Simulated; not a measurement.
```cif
data_structure
_symmetry_space_group_name_H-M 'P 1'
_symmetry_Int_Tables_number 1
_cell_length_a 4.4346
_cell_length_b 26.7295
_cell_length_c 4.5123
_cell_angle_alpha 90.000
_cell_angle_beta 90.000
_cell_angle_gamma 90.000
_cell_volume 534.86
loop_
_atom_site_label
_atom_site_type_symbol
_atom_site_fract_x
_atom_site_fract_y
_atom_site_fract_z
_atom_site_occupancy
Gd1 Gd 0.00000 0.00000 0.50000 1
Gd2 Gd 0.50000 0.50000 0.50000 1
Gd3 Gd 0.00000 0.31142 0.00000 1
Gd4 Gd 0.50000 0.81142 0.00000 1
Gd5 Gd 0.00000 0.68858 0.00000 1
Gd6 Gd 0.50000 0.18858 0.00000 1
Sn1 Sn 0.00000 0.21197 0.50000 1
Sn2 Sn 0.50000 0.71197 0.50000 1
Sn3 Sn 0.00000 0.78803 0.50000 1
Sn4 Sn 0.50000 0.28803 0.50000 1
Sn5 Sn 0.00000 0.09563 0.00000 1
Sn6 Sn 0.50000 0.59563 0.00000 1
Sn7 Sn 0.00000 0.90437 0.00000 1
Sn8 Sn 0.50000 0.40437 0.00000 1
Sn9 Sn 0.00000 0.40335 0.50000 1
Sn10 Sn 0.50000 0.90335 0.50000 1
Sn11 Sn 0.00000 0.59665 0.50000 1
Sn12 Sn 0.50000 0.09665 0.50000 1
Sn13 Sn 0.00000 0.50000 0.00000 1
Sn14 Sn 0.50000 0.00000 0.00000 1
```

Space group Cmmm; spin-polarised.

The calculation used DFT PBE, scalar-relativistic, plane waves, PAW.

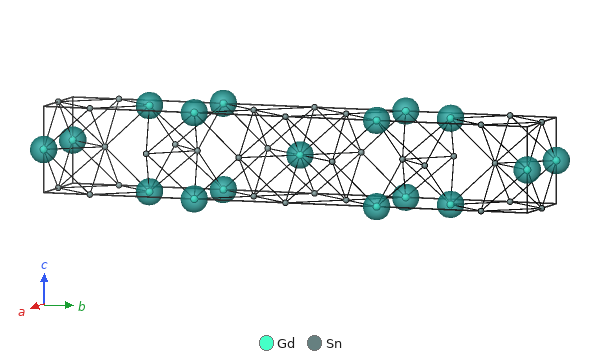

Gd3Sn7. Isosurface of the spin density at +1 e/Å³ (teal), seen slightly off an axis. Sticks mark near contacts.

Q: Describe the spin distribution.

A: The largest spin moments sit on Gd: +7.0 μB (×6) in one cell of 20 atoms: parallel main moments (a ferromagnetic arrangement) in this solution. The cell of the calculation (10 atoms) carries 21.0 μB of net spin moment.

Cost: the PBE cell relaxation behind this (10 atoms in its input) took 9 min (wall time) on 8 threads of Arm Neoverse V2, with a peak memory of 4.1 GiB. Launch command: `dft run input.yaml --threads 8 --pin off --max-ram 14336MiB --backend cpu --events-out ev --progress --plain --runs-dir out`. The host was shared, and the program was a development build.
